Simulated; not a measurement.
# Ga2GeH6: trial inputs and their diagnosis

3 inputs were typed for Ga2GeH6. Each is run as it stands; the log then has to tell whether the result can be used.

Method: the settings change from run to run; program: unnamed code, Gaussian basis.

**1. The geometry**

An earlier PBE0-D4 in a triple-zeta def2 set relaxation fixed the geometry.

9 atoms, charge 0, spin multiplicity 1.

Atoms are counted from 1 here; the program's logs count them from 0.

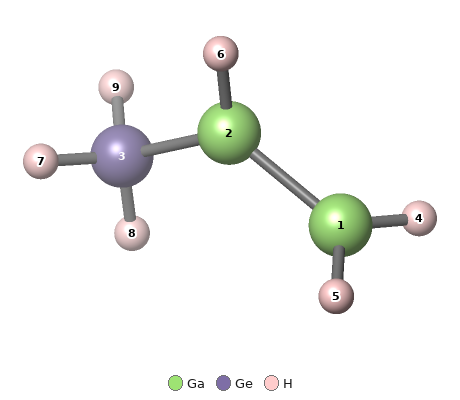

The structure; gallium green, germanium purple, hydrogen pink; atoms are numbered from 1 in the order of the file.

**2. Input 1**

File in.yaml:

```yaml
crystal:
  periodic: [false, false, false]
  atoms:
    - {symbol: Ga, position_ang: [-1.800298, 0.657746, -1.502413]}
    - {symbol: Ga, position_ang: [-0.374079, 0.722901, 0.497223]}
    - {symbol: Ge, position_ang: [1.495378, -0.832845, 0.856073]}
    - {symbol: H, position_ang: [-3.098712, -0.235496, -1.568637]}
    - {symbol: Xx, position_ang: [-1.442717, 1.469380, -2.806934]}
    - {symbol: H, position_ang: [-0.585908, 1.775238, 1.656832]}
    - {symbol: H, position_ang: [2.829286, -0.067518, 0.981611]}
    - {symbol: H, position_ang: [1.668525, -1.861504, -0.278689]}
    - {symbol: H, position_ang: [1.308526, -1.627892, 2.164926]}
basis:
  gaussian: {orbitals: cc-pVDZ}
magnetization: {spin_polarized: true, initial_magnetization: 0}
hamiltonian: {xc: {name: HF}, pseudopotentials: {relativity: none}}
correlation: {method: ccsd_t, electrons: all}
```

Started as:

```
dft run in.yaml --threads 4 --pin off --events-out ev --progress --plain --max-ram 10444MiB
```

Standard output:

```text
Error: YAML parse error: error: line 8 column 16: `Xx` is not an element symbol (H … Og, case-exact)
  --> <input>:8:16
   |
 6 |     - {symbol: Ge, position_ang: [1.495378, -0.832845, 0.856073]}
 7 |     - {symbol: H, position_ang: [-3.098712, -0.235496, -1.568637]}
 8 |     - {symbol: Xx, position_ang: [-1.442717, 1.469380, -2.806934]}
   |                ^ `Xx` is not an element symbol (H … Og, case-exact)
 9 |     - {symbol: H, position_ang: [-0.585908, 1.775238, 1.656832]}
10 |     - {symbol: H, position_ang: [2.829286, -0.067518, 0.981611]}
   |
```

Run time: 0.05 s. Hardware: 4 threads of AMD EPYC 9R45, shared host.

Diagnosis: Refused before any calculation. An element symbol is wrong. Cure: correct the symbol.

**3. Input 2**

File in.yaml:

```yaml
crystal:
  periodic: [false, false, false]
  atoms:
    - {symbol: Ga, position_ang: [-3.402072, 1.242961, -2.839151]}
    - {symbol: Ga, position_ang: [-0.706907, 1.366085, 0.939615]}
    - {symbol: Ge, position_ang: [2.825856, -1.573850, 1.617744]}
    - {symbol: H, position_ang: [-5.855720, -0.445023, -2.964295]}
    - {symbol: H, position_ang: [-2.726341, 2.776728, -5.304339]}
    - {symbol: H, position_ang: [-1.107206, 3.354714, 3.130959]}
    - {symbol: H, position_ang: [5.346578, -0.127591, 1.854976]}
    - {symbol: H, position_ang: [3.153056, -3.517734, -0.526647]}
    - {symbol: H, position_ang: [2.472756, -3.076270, 4.091118]}
basis:
  gaussian: {orbitals: aug-pcseg-2}
total_charge: -1
magnetization: {spin_polarized: true, initial_magnetization: 1}
hamiltonian: {xc: {name: HF}}
correlation: {method: mp2}
output: {forces: true}
```

Launched as before.

Standard output (excerpt; [...] marks lines left out):

```text
Functional definition: HF
  name "HF"
  cite "Fock, Z. Phys. 61, 126 (1930) doi:10.1007/BF01340294"
  parent pbe
[...]
1882 factors; integrals over basis functions are off by at most 7.8e-4 eV
[...]
mean field -161224.62389161 eV, -5924.8956460414 hartree, gradient 2.8e-6 eV, S^2 4.477300; 12 other end points of the search recorded, 0 dependent functions left out
27 core orbitals not correlated: weight in the atoms' cores, before any rotation towards them, 1.000 or more for the frozen orbitals, at most 0.000 for the correlated occupied ones
reference -161224.62389161 eV, -5924.8956460414 hartree; 24, 23 occupied and 264, 265 virtual orbitals, 1882 factors
second order -10.58134461 eV of doubles, -0.00000000 eV of singles
[...]
Total energy: -161235.20523621 eV, -5925.2845032834 hartree
Atom 0 at    -3.402072     1.242961    -2.839151 Å, force    -0.316073    -0.066819    -0.512194 eV/Å
Atom 1 at    -0.706907     1.366085     0.939615 Å, force     0.008001     0.441008     0.613531 eV/Å
Atom 2 at     2.825856    -1.573850     1.617744 Å, force     0.367219    -0.297001     0.079453 eV/Å
Atom 3 at    -5.855720    -0.445023    -2.964295 Å, force     0.495085     0.317285     0.101993 eV/Å
Atom 4 at    -2.726341     2.776728    -5.304339 Å, force    -0.073868    -0.268252     0.526793 eV/Å
Atom 5 at    -1.107206     3.354714     3.130959 Å, force     0.140984    -0.630624    -0.675923 eV/Å
Atom 6 at     5.346578    -0.127591     1.854976 Å, force    -0.624235    -0.360254    -0.060734 eV/Å
Atom 7 at     3.153056    -3.517734    -0.526647 Å, force    -0.085245     0.494115     0.542259 eV/Å
Atom 8 at     2.472756    -3.076270     4.091118 Å, force     0.088132     0.370542    -0.615178 eV/Å
Dipole moment:    -2.578265     1.302221    -1.653269 e Å
```

Wall time 79 s (4 threads of AMD EPYC 9R45, shared host); peak memory 1.6 GiB.

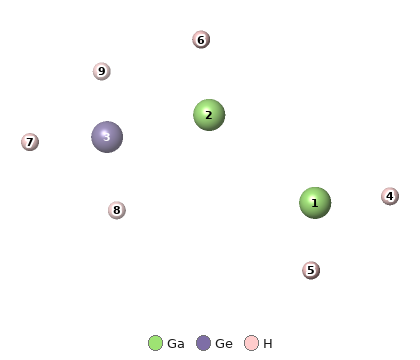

The geometry of this input.

What is wrong: It ended without an error, which proves nothing about the input. The coordinates are in bohr but typed as ångström. The shortest distance is 2.91 Å (Ge3–H8), against 1.54 Å in the relaxed molecule. It also asks for charge -1 and multiplicity 2, another species or state than the molecule above. Its energy is no property of the relaxed molecule. Fix: take the coordinates from the file in ångström, and set charge and spin to those of the species named.

**4. Input 3**

File in.yaml:

```yaml
crystal:
  periodic: [false, false, false]
  atoms:
    - {symbol: Ga, position_ang: [-1.800298, 0.657746, -1.502413]}
    - {symbol: Ga, position_ang: [-0.374079, 0.722901, 0.497223]}
    - {symbol: Ge, position_ang: [1.495378, -0.832845, 0.856073]}
    - {symbol: H, position_ang: [-3.098712, -0.235496, -1.568637]}
    - {symbol: H, position_ang: [-1.442717, 1.469380, -2.806934]}
    - {symbol: H, position_ang: [-0.585908, 1.775238, 1.656832]}
    - {symbol: H, position_ang: [2.829286, -0.067518, 0.981611]}
    - {symbol: H, position_ang: [1.668525, -1.861504, -0.278689]}
    - {symbol: H, position_ang: [1.308526, -1.627892, 2.164926]}
basis:
  gaussian: {orbitals: x2c-TZVPPall}
magnetization: {spin_polarized: true, initial_magnetization: 2}
hamiltonian: {xc: {name: B2PLYP}}
accuracy: high
scf: {lower_state_search: full}
kpoints: {mp_grid: {grid: [2, 2, 2]}}
```

The command is unchanged.

Standard output:

```text
Error: invalid value for `basis.gaussian`: such a run doesn't read kpoints; remove what it names
```

It took 0.05 s on 4 threads of AMD EPYC 9R45, shared host.

Diagnosis: Refused before any calculation. The input holds a key that doesn't belong there. It also asks for charge 0 and multiplicity 3, another species or state than the molecule above. Fix: remove the key, or spell it as the input reference has it, and set charge and spin to those of the species named.

**5. How the tries ended**

```csv
input,level,ended,cause,time
1,CCSD(T)/cc-pVDZ,refused,an element symbol is wrong,0.05 s
2,MP2/aug-pcseg-2,converged,the coordinates are in bohr but typed as ångström,79 s
3,B2PLYP/x2c-TZVPPall,refused,the input holds a key that doesn't belong there,0.05 s
```

**Reading.** 2 refused, 1 converged. A refusal costs next to no computing time. The dangerous case is the input that converges on a wrong geometry, charge, spin, basis or grid: often only a look at the input shows it.
